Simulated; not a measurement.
# Electron bands of AlNi₃ by spin

AlNi₃, cubic, space group Pm3̄m (No. 221), a = 3.523 Å. Computed with r²SCAN (a plane-wave cutoff of 500 eV and 10 × 10 × 10 k-points). The cell of 4 atoms carries a moment of 0.90 μB. Zero is the Fermi level, the same for both spins.

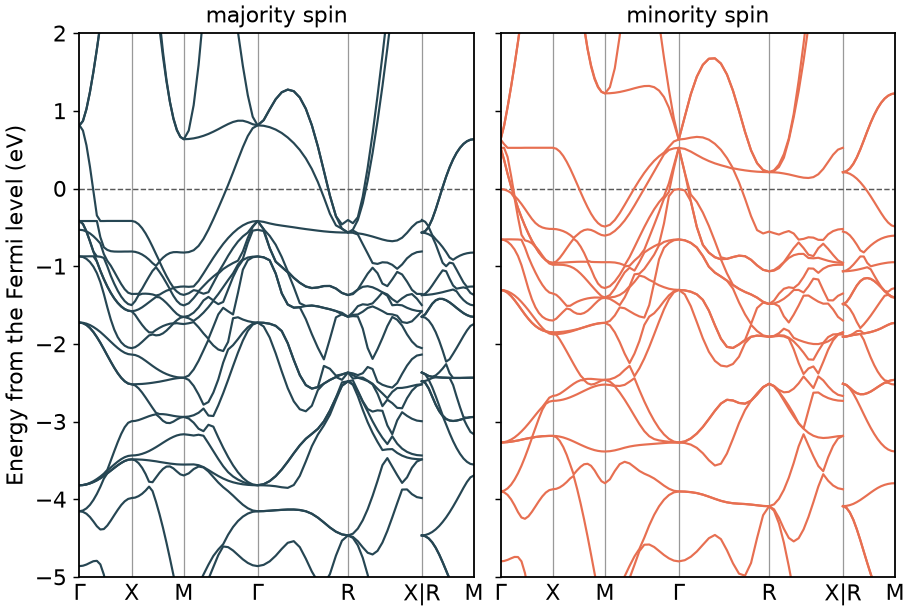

Three majority bands cross the Fermi level. Four minority bands cross the Fermi level. The bands are those of this one magnetic state; whether another order of the moments lies lower isn't tested here.

Measured cost: 23 s on 2 threads of AMD EPYC 9R45 (Zen 5), shared host (SCF, bands and DOS, r2SCAN, spin-polarised, AlNi3, 4 atoms, k-mesh 10×10×10, cutoff 500 eV, dense mesh 18×18×18).
